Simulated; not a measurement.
# CH6N2SSn: single points with varied inputs

How do the results and run time of CH6N2SSn respond when the settings are drawn wide?

Computed with an electronic-structure code, Gaussian basis. Level: the settings change from run to run.

## Step 1: The molecule

The structure was relaxed beforehand with PBE0-D4 in a triple-zeta def2 set. Sn takes a core potential in def2 sets; no spin-orbit term is included.

11 atoms, charge 0, spin multiplicity 1.

Atoms are counted from 1 here; the program's logs count them from 0.

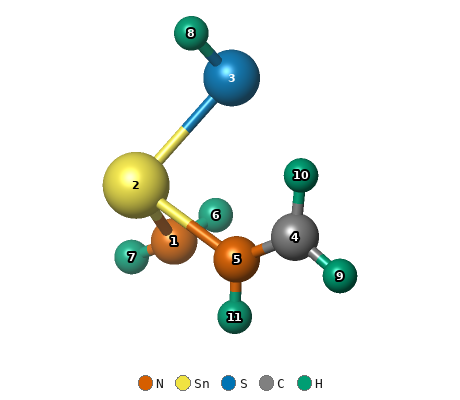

The geometry (nitrogen orange, tin yellow, sulfur blue, carbon grey, hydrogen teal); atoms are numbered from 1 in the order of the file.

## Step 2: PBEsol/def2-mTZVP

This run has charge -1, multiplicity 2, restricted open-shell orbitals, D3(BJ) dispersion, high accuracy.

Input file in.yaml:

```yaml
crystal:
  periodic: [false, false, false]
  atoms:
    - {symbol: N, position_ang: [-0.423555, 1.389827, 1.574377]}
    - {symbol: Sn, position_ang: [1.292883, 0.510121, 0.832858]}
    - {symbol: S, position_ang: [1.025763, 1.305792, -1.520899]}
    - {symbol: C, position_ang: [-0.527579, -1.693509, -0.886256]}
    - {symbol: N, position_ang: [-0.256623, -1.215086, 0.248111]}
    - {symbol: H, position_ang: [-0.940678, 1.990483, 0.944740]}
    - {symbol: H, position_ang: [-0.289697, 1.891674, 2.442434]}
    - {symbol: H, position_ang: [2.306688, 1.065244, -1.840031]}
    - {symbol: H, position_ang: [-1.320499, -2.425967, -1.044366]}
    - {symbol: H, position_ang: [0.043302, -1.337852, -1.743682]}
    - {symbol: H, position_ang: [-0.844504, -1.537629, 1.013212]}
basis:
  gaussian: {orbitals: def2-mTZVP}
total_charge: -1
magnetization: {spin_polarized: false, initial_magnetization: 1}
hamiltonian: {xc: {name: PBEsol}, dispersion: d3bj}
accuracy: high
output: {forces: true}
```

Started as:

```bash
$ dft run in.yaml --threads 4 --pin off --events-out ev --progress --plain --max-ram 10444MiB
```

Standard output:

```text
Functional definition: PBEsol
  name "PBEsol"
  cite "Perdew et al., Phys. Rev. Lett. 100, 136406 (2008) doi:10.1103/PhysRevLett.100.136406"
  cite "Perdew, Burke & Ernzerhof, Phys. Rev. Lett. 77, 3865 (1996) doi:10.1103/PhysRevLett.77.3865"
  parent pbesol
  exchange = pbesol_x
  correlation = pbesol_c
2816 factors; integrals over basis functions are off by at most 1.7e-8 eV
mean field evaluation 1: about -20720.3126 eV, gradient 7.8e1 eV
mean field evaluation 2: about -20720.2980 eV, gradient 7.8e1 eV
mean field evaluation 4: about -20729.3386 eV, gradient 3.5e1 eV
mean field evaluation 8: about -20733.4837 eV, gradient 9.7e0 eV
mean field evaluation 16: about -20733.9695 eV, gradient 1.3e-2 eV
mean field evaluation 32: about -20733.9695 eV, gradient 3.5e-8 eV
mean field evaluation 64: about -20733.5171 eV, gradient 3.4e0 eV
mean field evaluation 96: about -20730.8429 eV, gradient 1.3e1 eV
mean field -20733.96948279 eV, -761.9593245032 hartree, gradient 3.5e-8 eV, S^2 0.750000; 10 other end points of the search recorded, 0 dependent functions left out
the calculation of the forces begins
reference -20733.96948749 eV, -761.9593246758 hartree; 33, 32 occupied and 100, 101 virtual orbitals, 2816 factors
Total energy: -20734.10115308 eV, -761.9641632970 hartree
Atom 0 at    -0.423555     1.389827     1.574377 Å, force    -0.555940    -0.462651     0.346841 eV/Å
Atom 1 at     1.292883     0.510121     0.832858 Å, force     0.249800    -1.193379     0.329593 eV/Å
Atom 2 at     1.025763     1.305792    -1.520899 Å, force    -0.559028     0.325587    -0.619632 eV/Å
Atom 3 at    -0.527579    -1.693509    -0.886256 Å, force    -0.782676    -1.810063    -4.010533 eV/Å
Atom 4 at    -0.256623    -1.215086     0.248111 Å, force     1.373512     2.667734     4.017394 eV/Å
Atom 5 at    -0.940678     1.990483     0.944740 Å, force    -0.243197     0.305157    -0.420036 eV/Å
Atom 6 at    -0.289697     1.891674     2.442434 Å, force     0.169911     0.453350     0.522021 eV/Å
Atom 7 at     2.306688     1.065244    -1.840031 Å, force     0.591514    -0.042736    -0.120752 eV/Å
Atom 8 at    -1.320499    -2.425967    -1.044366 Å, force    -0.148454    -0.442085    -0.146478 eV/Å
Atom 9 at     0.043302    -1.337852    -1.743682 Å, force    -0.041782     0.102794    -0.353371 eV/Å
Atom 10 at    -0.844504    -1.537629     1.013212 Å, force    -0.053660     0.096293     0.454953 eV/Å
Dipole moment:     0.116983     0.076409     0.375781 e Å
```

Run time: 18 s. Hardware: 4 threads of Arm Neoverse V1, shared host; peak memory 0.6 GiB.

Largest force 5.014 eV/Å.

## Step 3: wB97X/def2-mTZVP

Options: atoms shaken by 0.03 Å, finite nuclei, the search for lower states set to off.

Input file in.yaml:

```yaml
crystal:
  periodic: [false, false, false]
  atoms:
    - {symbol: N, position_ang: [-0.421781, 1.396162, 1.515851]}
    - {symbol: Sn, position_ang: [1.301268, 0.515521, 0.797561]}
    - {symbol: S, position_ang: [1.020252, 1.298803, -1.517075]}
    - {symbol: C, position_ang: [-0.566024, -1.598170, -0.885211]}
    - {symbol: N, position_ang: [-0.317483, -1.210846, 0.273372]}
    - {symbol: H, position_ang: [-0.881492, 1.992018, 0.892744]}
    - {symbol: H, position_ang: [-0.330583, 1.856655, 2.475036]}
    - {symbol: H, position_ang: [2.335990, 1.056663, -1.839903]}
    - {symbol: H, position_ang: [-1.359290, -2.386742, -1.038107]}
    - {symbol: H, position_ang: [0.050007, -1.326702, -1.754816]}
    - {symbol: H, position_ang: [-0.844371, -1.531017, 0.945838]}
basis:
  gaussian: {orbitals: def2-mTZVP, nuclear_model: gaussian}
hamiltonian: {xc: {name: wB97X}}
scf: {lower_state_search: off}
output: {forces: true}
```

Same command.

Standard output:

```text
Functional definition: wB97X
  name "wB97X"
  cite "Chai & Head-Gordon, J. Chem. Phys. 128, 084106 (2008) doi:10.1063/1.2834918"
  cite "Becke, J. Chem. Phys. 107, 8554 (1997) doi:10.1063/1.475007"
  parameter omega = 0.3/bohr
  parameter cx = 0.157706
  parameter cx1 = 0.726479
  parameter cx2 = 1.04760
  parameter cx3 = -5.70635
  parameter cx4 = 13.2794
  parameter css1 = -4.33879
  parameter css2 = 18.2308
  parameter css3 = -31.7430
  parameter css4 = 17.2901
  parameter cos1 = 2.37031
  parameter cos2 = -11.3995
  parameter cos3 = 6.58405
  parameter cos4 = -3.78132
  # The coefficients of nought are those of the uniform gas.
  exchange = spin_sum(e_x_unif_sr(omega)*poly(b97_u_x, 1 - cx, cx1, cx2, cx3, cx4)) + cx*exact_x_sr(omega)
      + exact_x_lr(omega)
  correlation = spin_sum(e_c_pw_same_spin*poly(b97_u_same, 1, css1, css2, css3, css4))
      + integral(e_c_pw_opposite_spin*poly(b97_u_opposite, 1, cos1, cos2, cos3, cos4))
these checks for a lower state are left out or cut short: stability, starts, cluster_reference, orbital_swaps, neighbouring_geometries, increment
1325 factors; integrals over basis functions are off by at most 1.2e-3 eV
361 factors; integrals over basis functions are off by at most 6.6e-6 eV
mean field evaluation 1: about -20774.0337 eV, gradient 6.8e1 eV
mean field evaluation 2: about -20770.7560 eV, gradient 7.7e1 eV
mean field evaluation 4: about -20783.1354 eV, gradient 2.7e0 eV
mean field evaluation 8: about -20783.2757 eV, gradient 2.8e-1 eV
mean field evaluation 16: about -20783.2761 eV, gradient 2.7e-4 eV
mean field -20783.27605159 eV, -763.7713074856 hartree, gradient 7.9e-6 eV, S^2 0.000000; 0 other end points of the search recorded, 0 dependent functions left out
the calculation of the forces begins
reference -20783.27601291 eV, -763.7713060641 hartree; 32, 32 occupied and 101, 101 virtual orbitals, 1325 factors
Total energy: -20783.27601291 eV, -763.7713060641 hartree
Atom 0 at    -0.421781     1.396162     1.515851 Å, force     1.088884    -0.318987     3.028218 eV/Å
Atom 1 at     1.301268     0.515521     0.797561 Å, force     0.116824    -0.191609     0.519408 eV/Å
Atom 2 at     1.020252     1.298803    -1.517075 Å, force     0.738438     0.008162    -0.515557 eV/Å
Atom 3 at    -0.566024    -1.598170    -0.885211 Å, force    -0.908950    -2.241101    -1.060644 eV/Å
Atom 4 at    -0.317483    -1.210846     0.273372 Å, force     4.452927     2.975849    -4.148970 eV/Å
Atom 5 at    -0.881492     1.992018     0.892744 Å, force    -0.952001     1.284105    -0.915783 eV/Å
Atom 6 at    -0.330583     1.856655     2.475036 Å, force    -0.277664    -0.740009    -2.024233 eV/Å
Atom 7 at     2.335990     1.056663    -1.839903 Å, force    -0.721249     0.159138     0.109738 eV/Å
Atom 8 at    -1.359290    -2.386742    -1.038107 Å, force     0.592101     0.938461    -0.152611 eV/Å
Atom 9 at     0.050007    -1.326702    -1.754816 Å, force    -0.324220     0.291310     0.466779 eV/Å
Atom 10 at    -0.844371    -1.531017     0.945838 Å, force    -3.805090    -2.165320     4.693656 eV/Å
Dipole moment:    -0.274931    -0.755579     0.082371 e Å
Checks for a lower state left out: stability, starts, cluster_reference, orbital_swaps, neighbouring_geometries, increment
```

Run time: 4.6 s. Hardware: 4 threads of Arm Neoverse V1, shared host; peak memory 0.36 GiB.

Largest force 6.775 eV/Å, dipole 3.88 D.

## Step 4: r2SCANh/x2c-TZVPPall

This run has high accuracy.

Input file in.yaml:

```yaml
crystal:
  periodic: [false, false, false]
  atoms:
    - {symbol: N, position_ang: [-0.423555, 1.389827, 1.574377]}
    - {symbol: Sn, position_ang: [1.292883, 0.510121, 0.832858]}
    - {symbol: S, position_ang: [1.025763, 1.305792, -1.520899]}
    - {symbol: C, position_ang: [-0.527579, -1.693509, -0.886256]}
    - {symbol: N, position_ang: [-0.256623, -1.215086, 0.248111]}
    - {symbol: H, position_ang: [-0.940678, 1.990483, 0.944740]}
    - {symbol: H, position_ang: [-0.289697, 1.891674, 2.442434]}
    - {symbol: H, position_ang: [2.306688, 1.065244, -1.840031]}
    - {symbol: H, position_ang: [-1.320499, -2.425967, -1.044366]}
    - {symbol: H, position_ang: [0.043302, -1.337852, -1.743682]}
    - {symbol: H, position_ang: [-0.844504, -1.537629, 1.013212]}
basis:
  gaussian: {orbitals: x2c-TZVPPall}
hamiltonian: {xc: {name: r2SCANh}}
accuracy: high
```

Same command.

Standard output:

```text
Functional definition: r2SCANh
  name "r2SCANh"
  cite "Bursch, Neugebauer, Ehlert & Grimme, J. Chem. Phys. 156, 134105 (2022) doi:10.1063/5.0086040"
  cite "Furness, Kaplan, Ning, Perdew & Sun, J. Phys. Chem. Lett. 11, 8208 (2020) doi:10.1021/acs.jpclett.0c02405"
  cite "Furness, Kaplan, Ning, Perdew & Sun, J. Phys. Chem. Lett. 11, 9248 (2020) doi:10.1021/acs.jpclett.0c03077"
  parent r2scan
  parameter a = 0.1
  parameter k0 = 0.174
  parameter k1 = 0.065
  parameter a1 = 4.9479
  exchange = (1 - a)*r2scan_x(k0 = k0, k1 = k1, a1 = a1) + a*exact_x
  correlation = r2scan_c
5027 factors; integrals over basis functions are off by at most 9.5e-8 eV
mean field evaluation 1: about -183043.9388 eV, gradient 8.1e1 eV
mean field evaluation 2: about -182987.8787 eV, gradient 1.5e2 eV
mean field evaluation 4: about -183056.7342 eV, gradient 1.2e1 eV
mean field evaluation 8: about -183057.0182 eV, gradient 9.3e-1 eV
mean field evaluation 16: about -183057.0889 eV, gradient 5.8e-4 eV
mean field -183057.08888278 eV, -6727.2239358908 hartree, gradient 5.6e-8 eV, S^2 0.000000; 0 other end points of the search recorded, 0 dependent functions left out
reference -183057.08888362 eV, -6727.2239359217 hartree; 46, 46 occupied and 233, 233 virtual orbitals, 5027 factors
Total energy: -183057.08888362 eV, -6727.2239359217 hartree
Relativity: scalar
```

It took 42 s on 4 threads of Arm Neoverse V1, shared host; peak memory 2.6 GiB.

## Step 5: CAM-B3LYP/def2-mTZVP

Options: charge +1, multiplicity 2, D4 dispersion, high accuracy.

in.yaml, as its differences from that of step 4:

```diff
@@ -15,4 +15,7 @@
 basis:
-  gaussian: {orbitals: x2c-TZVPPall}
-hamiltonian: {xc: {name: r2SCANh}}
+  gaussian: {orbitals: def2-mTZVP}
+total_charge: 1
+magnetization: {spin_polarized: true, initial_magnetization: 1}
+hamiltonian: {xc: {name: CAM-B3LYP}, dispersion: d4}
 accuracy: high
+output: {forces: true}
```

Launched as before.

Standard output:

```text
Functional definition: CAM-B3LYP
  name "CAM-B3LYP"
  cite "Yanai, Tew & Handy, Chem. Phys. Lett. 393, 51 (2004) doi:10.1016/j.cplett.2004.06.011"
  cite "Iikura, Tsuneda, Yanai & Hirao, J. Chem. Phys. 115, 3540 (2001) doi:10.1063/1.1383587"
  cite "Becke, Phys. Rev. A 38, 3098 (1988) doi:10.1103/PhysRevA.38.3098"
  cite "Lee, Yang & Parr, Phys. Rev. B 37, 785 (1988) doi:10.1103/PhysRevB.37.785"
  cite "Vosko, Wilk & Nusair, Can. J. Phys. 58, 1200 (1980) doi:10.1139/p80-159"
  parameter alpha = 0.19
  parameter beta = 0.46
  parameter omega = 0.33/bohr
  parameter ac = 0.81
  # Exact exchange under (alpha + beta erf(omega r))/r, Becke's under what is left of 1/r.
  exchange = (1 - alpha - beta)*b88_x + beta*b88_x_sr(omega) + alpha*exact_x + beta*exact_x_lr(omega)
  correlation = (1 - ac)*vwn5_c + ac*lyp_c
2816 factors; integrals over basis functions are off by at most 1.7e-8 eV
609 factors; integrals over basis functions are off by at most 2.3e-9 eV
mean field evaluation 1: about -20754.9340 eV, gradient 6.8e1 eV
mean field evaluation 2: about -20705.5869 eV, gradient 1.1e2 eV
mean field evaluation 4: about -20773.2601 eV, gradient 9.5e0 eV
mean field evaluation 8: about -20773.6932 eV, gradient 5.5e-1 eV
mean field evaluation 16: about -20773.7605 eV, gradient 2.9e-2 eV
mean field evaluation 32: about -20773.7606 eV, gradient 6.6e-5 eV
mean field -20773.76062897 eV, -763.4216221541 hartree, gradient 9.2e-8 eV, S^2 0.768076; 4 other end points of the search recorded, 0 dependent functions left out
the calculation of the forces begins
reference -20773.76065136 eV, -763.4216229769 hartree; 32, 31 occupied and 101, 102 virtual orbitals, 2816 factors
Total energy: -20774.00461644 eV, -763.4305885282 hartree
Atom 0 at    -0.423555     1.389827     1.574377 Å, force     0.219416    -0.313304     0.687260 eV/Å
Atom 1 at     1.292883     0.510121     0.832858 Å, force    -1.247450    -0.020185    -1.531979 eV/Å
Atom 2 at     1.025763     1.305792    -1.520899 Å, force     0.349800    -0.372217     0.682214 eV/Å
Atom 3 at    -0.527579    -1.693509    -0.886256 Å, force     0.119886     0.049862    -0.371680 eV/Å
Atom 4 at    -0.256623    -1.215086     0.248111 Å, force     0.439789     0.171163     0.611431 eV/Å
Atom 5 at    -0.940678     1.990483     0.944740 Å, force     0.222344     0.372565    -0.321761 eV/Å
Atom 6 at    -0.289697     1.891674     2.442434 Å, force    -0.278740     0.076222     0.337424 eV/Å
Atom 7 at     2.306688     1.065244    -1.840031 Å, force     0.235656     0.163082    -0.268567 eV/Å
Atom 8 at    -1.320499    -2.425967    -1.044366 Å, force     0.081265     0.131024     0.055405 eV/Å
Atom 9 at     0.043302    -1.337852    -1.743682 Å, force    -0.097091    -0.165830     0.038335 eV/Å
Atom 10 at    -0.844504    -1.537629     1.013212 Å, force    -0.044875    -0.092382     0.081919 eV/Å
Dipole moment:    -0.264586    -0.586461     0.221504 e Å
```

It took 24 s on 4 threads of Arm Neoverse V1, shared host; peak memory 1.1 GiB.

Largest force 1.976 eV/Å, ⟨S²⟩ 0.768.

## Step 6: PBEsol/def2-TZVP

in.yaml, as its differences from that of step 5:

```diff
@@ -15,7 +15,4 @@
 basis:
-  gaussian: {orbitals: def2-mTZVP}
-total_charge: 1
-magnetization: {spin_polarized: true, initial_magnetization: 1}
-hamiltonian: {xc: {name: CAM-B3LYP}, dispersion: d4}
-accuracy: high
+  gaussian: {orbitals: def2-TZVP}
+hamiltonian: {xc: {name: PBEsol}}
 output: {forces: true}
```

The command is unchanged.

Standard output:

```text
Functional definition: PBEsol
  name "PBEsol"
  cite "Perdew et al., Phys. Rev. Lett. 100, 136406 (2008) doi:10.1103/PhysRevLett.100.136406"
  cite "Perdew, Burke & Ernzerhof, Phys. Rev. Lett. 77, 3865 (1996) doi:10.1103/PhysRevLett.77.3865"
  parent pbesol
  exchange = pbesol_x
  correlation = pbesol_c
1403 factors; their error is unknown
mean field evaluation 1: about -20716.9853 eV, gradient 9.5e1 eV
mean field evaluation 2: about -20606.3479 eV, gradient 1.9e2 eV
mean field evaluation 4: about -20733.6247 eV, gradient 2.5e1 eV
mean field evaluation 8: about -20735.1584 eV, gradient 5.9e-1 eV
mean field evaluation 16: about -20735.1274 eV, gradient 4.5e-3 eV
mean field -20735.12737799 eV, -762.0018763669 hartree, gradient 3.0e-5 eV, S^2 0.000000; 0 other end points of the search recorded, 0 dependent functions left out
the calculation of the forces begins
reference -20735.12742391 eV, -762.0018780544 hartree; 32, 32 occupied and 184, 184 virtual orbitals, 1403 factors
Total energy: -20735.12742391 eV, -762.0018780544 hartree
Atom 0 at    -0.423555     1.389827     1.574377 Å, force     0.032011    -0.430848    -0.056176 eV/Å
Atom 1 at     1.292883     0.510121     0.832858 Å, force     0.098200    -0.111640    -0.037771 eV/Å
Atom 2 at     1.025763     1.305792    -1.520899 Å, force    -0.341361     0.046006     0.035525 eV/Å
Atom 3 at    -0.527579    -1.693509    -0.886256 Å, force    -0.073636    -0.157804    -0.282158 eV/Å
Atom 4 at    -0.256623    -1.215086     0.248111 Å, force     0.430440     0.452753     0.261617 eV/Å
Atom 5 at    -0.940678     1.990483     0.944740 Å, force    -0.239530     0.260392    -0.325115 eV/Å
Atom 6 at    -0.289697     1.891674     2.442434 Å, force     0.087038     0.203834     0.420392 eV/Å
Atom 7 at     2.306688     1.065244    -1.840031 Å, force     0.311186    -0.067959    -0.057794 eV/Å
Atom 8 at    -1.320499    -2.425967    -1.044366 Å, force    -0.279038    -0.254181    -0.061106 eV/Å
Atom 9 at     0.043302    -1.337852    -1.743682 Å, force     0.236100     0.175492    -0.322053 eV/Å
Atom 10 at    -0.844504    -1.537629     1.013212 Å, force    -0.261412    -0.116045     0.424639 eV/Å
Dipole moment:    -0.335224    -0.698911     0.092283 e Å
```

Wall time 2.9 s (4 threads of Arm Neoverse V1, shared host); peak memory 0.28 GiB.

Largest force 0.677 eV/Å, dipole 3.75 D.

## Step 7: B2PLYP/def2-SVP

Options: multiplicity 3, density fitting with def2-universal-jkfit, high accuracy.

in.yaml, as its differences from that of step 6:

```diff
@@ -15,4 +15,6 @@
 basis:
-  gaussian: {orbitals: def2-TZVP}
-hamiltonian: {xc: {name: PBEsol}}
+  gaussian: {orbitals: def2-SVP, fitting: {mean_field: def2-universal-jkfit}}
+magnetization: {spin_polarized: true, initial_magnetization: 2}
+hamiltonian: {xc: {name: B2PLYP}}
+accuracy: high
 output: {forces: true}
```

Same command.

Standard output:

```text
Functional definition: B2PLYP
  name "B2PLYP"
  cite "Grimme, J. Chem. Phys. 124, 034108 (2006) doi:10.1063/1.2148954"
  cite "Becke, Phys. Rev. A 38, 3098 (1988) doi:10.1103/PhysRevA.38.3098"
  cite "Lee, Yang & Parr, Phys. Rev. B 37, 785 (1988) doi:10.1103/PhysRevB.37.785"
  parameter a = 0.53
  parameter c = 0.27
  exchange = (1 - a)*b88_x + a*exact_x
  correlation = (1 - c)*lyp_c + c*(mp2_os + mp2_ss)
683 factors; integrals over basis functions are off by at most 3.3e-1 eV
mean field evaluation 1: about -20739.1897 eV, gradient 4.6e1 eV
mean field evaluation 2: about -20739.1877 eV, gradient 4.6e1 eV
mean field evaluation 4: about -20747.4615 eV, gradient 1.8e1 eV
mean field evaluation 8: about -20749.6873 eV, gradient 9.2e-1 eV
mean field evaluation 16: about -20749.9959 eV, gradient 3.7e-1 eV
mean field evaluation 32: about -20749.7776 eV, gradient 1.1e0 eV
mean field evaluation 64: about -20739.3589 eV, gradient 3.0e1 eV
mean field -20749.99911361 eV, -762.5484025706 hartree, gradient 2.4e-8 eV, S^2 2.018956; 8 other end points of the search recorded, 0 dependent functions left out
12 core orbitals not correlated: weight in the atoms' cores, before any rotation towards them, 1.000 or more for the frozen orbitals, at most 0.000 for the correlated occupied ones
reference -20749.99914182 eV, -762.5484036073 hartree; 21, 19 occupied and 83, 85 virtual orbitals, 683 factors
second order -23.70216805 eV of doubles, -0.00000000 eV of singles
the calculation of the forces begins
mean field evaluation 96: about -20749.9991 eV, gradient 2.4e-8 eV
Total energy: -20756.39872719 eV, -762.7835840320 hartree
Atom 0 at    -0.423555     1.389827     1.574377 Å, force    -0.761699    -0.854852     1.039518 eV/Å
Atom 1 at     1.292883     0.510121     0.832858 Å, force     0.341343     0.039148    -0.376615 eV/Å
Atom 2 at     1.025763     1.305792    -1.520899 Å, force     0.273269    -0.249557    -0.319691 eV/Å
Atom 3 at    -0.527579    -1.693509    -0.886256 Å, force    -0.402244    -1.088430    -2.105180 eV/Å
Atom 4 at    -0.256623    -1.215086     0.248111 Å, force     0.072369     1.827623     2.116176 eV/Å
Atom 5 at    -0.940678     1.990483     0.944740 Å, force     0.326100     0.405866    -0.447942 eV/Å
Atom 6 at    -0.289697     1.891674     2.442434 Å, force    -0.027206     0.238206     0.306014 eV/Å
Atom 7 at     2.306688     1.065244    -1.840031 Å, force     0.161971     0.113614    -0.171703 eV/Å
Atom 8 at    -1.320499    -2.425967    -1.044366 Å, force     0.066210    -0.426924    -0.043455 eV/Å
Atom 9 at     0.043302    -1.337852    -1.743682 Å, force    -0.084090     0.106420    -0.230485 eV/Å
Atom 10 at    -0.844504    -1.537629     1.013212 Å, force     0.033977    -0.111114     0.233364 eV/Å
Dipole moment:    -0.150639    -0.375763     0.227475 e Å
```

Run time: 37 s. Hardware: 4 threads of Arm Neoverse V1, shared host; peak memory 0.52 GiB.

Largest force 2.797 eV/Å, dipole 2.23 D, ⟨S²⟩ 2.019.

(Part 1 of 2 ends here.)
